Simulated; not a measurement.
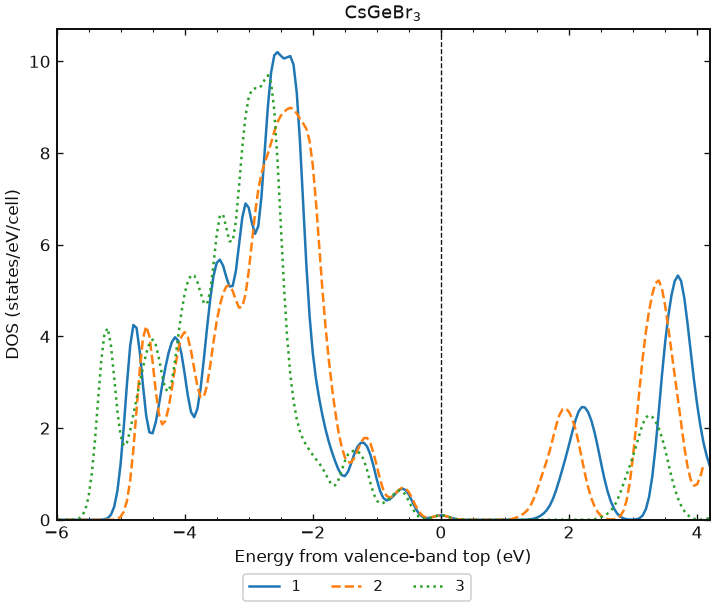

Total densities of states of CsGeBr$_{3}$, space group R3m, 5 atoms in the cell, by three methods on the same cell. The curves are built from the levels of the k mesh with Gaussians 0.3 eV wide, which also blur the band edges. Each is counted from its own valence-band top.

Q: Which curve is which? The methods: r2SCAN, PBE0, PBE+SOC.

A: 1 is r2SCAN; 2 is PBE+SOC; 3 is PBE0. r2SCAN gives a gap of 1.66 eV, PBE+SOC gives a gap of 1.33 eV and PBE0 gives a gap of 2.65 eV.

Settings. r2SCAN: DFT, r2SCAN, plane waves, PAW, no spin polarisation, 4×4×4 k mesh, 500 eV cutoff. PBE+SOC: DFT, PBE with spin-orbit coupling, plane waves, PAW, 4×4×4 k mesh, 420 eV cutoff. PBE0: DFT, PBE0, plane waves, PAW, no spin polarisation, 4×4×4 k mesh, 420 eV cutoff.

Run times: 3 timed runs behind this (inputs of 5 atoms) took 7.1 s to 2.7 min of wall time each, on 4 threads of Arm Neoverse V1. The hosts were shared, so the times are rough. The program was a development build.
